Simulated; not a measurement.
**C₃H₃FSZn (charge +4): single-point calculation**

System: C₃H₃FSZn, charge +4.
Method: RKS wB97X/def2-TZVPD.

Some settings of this run were made unusual or wrong on purpose. The geometry was changed on purpose from one at this level: PBE0-D4/def2-TZVP. Figures and captions count atoms from 1; the log counts them from 0 in places.

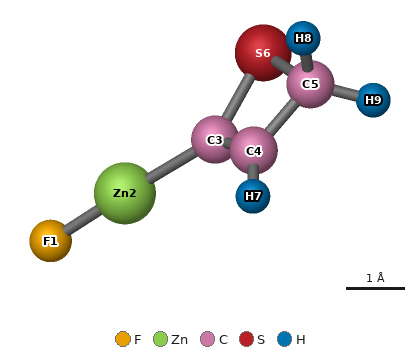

Figure 1. The structure (ball-and-stick view, seen at a tilt; atoms are numbered from 1 in the order of the input). Sticks mark near contacts. Bond lengths as drawn: C–C 1.28 to 1.51 Å, C–H 1.11 to 1.16 Å, C–S 1.80 to 1.81 Å, C–Zn 2.00 Å and F–Zn 1.68 Å.

**Input**
```yaml
crystal:
  periodic: [false, false, false]
  atoms:
    - {symbol: F, position_ang: [3.149594, -2.735954, -0.568996]}
    - {symbol: Zn, position_ang: [1.947983, -1.602795, -0.256028]}
    - {symbol: C, position_ang: [0.479918, -0.303499, 0.122591]}
    - {symbol: C, position_ang: [-0.538831, 0.083630, -0.546953]}
    - {symbol: C, position_ang: [-1.115644, 1.100738, 0.416087]}
    - {symbol: S, position_ang: [0.277695, 0.802460, 1.526391]}
    - {symbol: H, position_ang: [-0.985395, -0.243146, -1.504164]}
    - {symbol: H, position_ang: [-1.089588, 2.192386, 0.014946]}
    - {symbol: H, position_ang: [-2.131425, 0.868938, 0.846555]}
basis:
  gaussian: {orbitals: def2-TZVPD}
total_charge: 4
hamiltonian: {xc: {name: wB97X}}
output: {forces: true}
```

Hardware: 4 threads of Arm Neoverse V2, 23 GiB of memory available, shared host.

Launched with:
```bash
dft run in.yaml --threads 4 --pin off --events-out ev --progress --plain --max-ram 10444MiB
```

**Output**
```
Functional definition: wB97X
  name "wB97X"
  cite "Chai & Head-Gordon, J. Chem. Phys. 128, 084106 (2008) doi:10.1063/1.2834918"
  cite "Becke, J. Chem. Phys. 107, 8554 (1997) doi:10.1063/1.475007"
  parameter omega = 0.3/bohr
  parameter cx = 0.157706
  parameter cx1 = 0.726479
  parameter cx2 = 1.04760
  parameter cx3 = -5.70635
  parameter cx4 = 13.2794
  parameter css1 = -4.33879
  parameter css2 = 18.2308
  parameter css3 = -31.7430
  parameter css4 = 17.2901
  parameter cos1 = 2.37031
  parameter cos2 = -11.3995
  parameter cos3 = 6.58405
  parameter cos4 = -3.78132
  # The coefficients of nought are those of the uniform gas.
  exchange = spin_sum(e_x_unif_sr(omega)*poly(b97_u_x, 1 - cx, cx1, cx2, cx3, cx4)) + cx*exact_x_sr(omega)
      + exact_x_lr(omega)
  correlation = spin_sum(e_c_pw_same_spin*poly(b97_u_same, 1, css1, css2, css3, css4))
      + integral(e_c_pw_opposite_spin*poly(b97_u_opposite, 1, cos1, cos2, cos3, cos4))
1690 factors; their error is unknown
437 factors; integrals over basis functions are off by at most 4.1e-5 eV
mean field evaluation 1: about -64991.1424 eV, gradient 2.1e2 eV
mean field evaluation 2: about -64704.6908 eV, gradient 4.2e2 eV
mean field evaluation 4: about -64903.4817 eV, gradient 1.9e2 eV
mean field evaluation 8: about -65056.3724 eV, gradient 1.2e1 eV
mean field evaluation 16: about -65057.3180 eV, gradient 1.8e0 eV
mean field evaluation 32: about -65057.4219 eV, gradient 2.2e-5 eV
mean field -65057.42187690 eV, -2390.8161564718 hartree, gradient 4.6e-6 eV, S^2 0.000000; 4 other end points of the search recorded, 0 dependent functions left out
the calculation of the forces begins
reference -65057.42182908 eV, -2390.8161547143 hartree; 36, 36 occupied and 239, 239 virtual orbitals, 1690 factors
Total energy: -65057.42182908 eV, -2390.8161547143 hartree
Atom 0 at     3.149594    -2.735954    -0.568996 Å, force     2.765600    -1.936077    -1.111448 eV/Å
Atom 1 at     1.947983    -1.602795    -0.256028 Å, force    -1.259544    -0.500571     1.262858 eV/Å
Atom 2 at     0.479918    -0.303499     0.122591 Å, force     4.198137     1.209584     5.118558 eV/Å
Atom 3 at    -0.538831     0.083630    -0.546953 Å, force    -4.792633     1.094465    -5.296056 eV/Å
Atom 4 at    -1.115644     1.100738     0.416087 Å, force    -2.098611     0.016285     1.727734 eV/Å
Atom 5 at     0.277695     0.802460     1.526391 Å, force     1.045234    -0.397673    -0.572420 eV/Å
Atom 6 at    -0.985395    -0.243146    -1.504164 Å, force    -0.321651     0.396037    -0.738125 eV/Å
Atom 7 at    -1.089588     2.192386     0.014946 Å, force     0.230906    -0.052785    -0.434617 eV/Å
Atom 8 at    -2.131425     0.868938     0.846555 Å, force     0.232560     0.170736     0.043516 eV/Å
Dipole moment:    -2.387969     2.156366     0.452223 e Å
```

**What the run reported**

```csv
quantity,value
outcome,converged
total energy,−65057.4218 eV
SCF solution under orbital rotations,stable
largest force (length of the vector),7.226 eV/Å
wall time,69 s (CPU time 4.5 min)
peak memory,1.6 GiB
```

The input was spoiled on purpose: charge. The program still converged; that alone doesn't make its numbers results for the intended system.
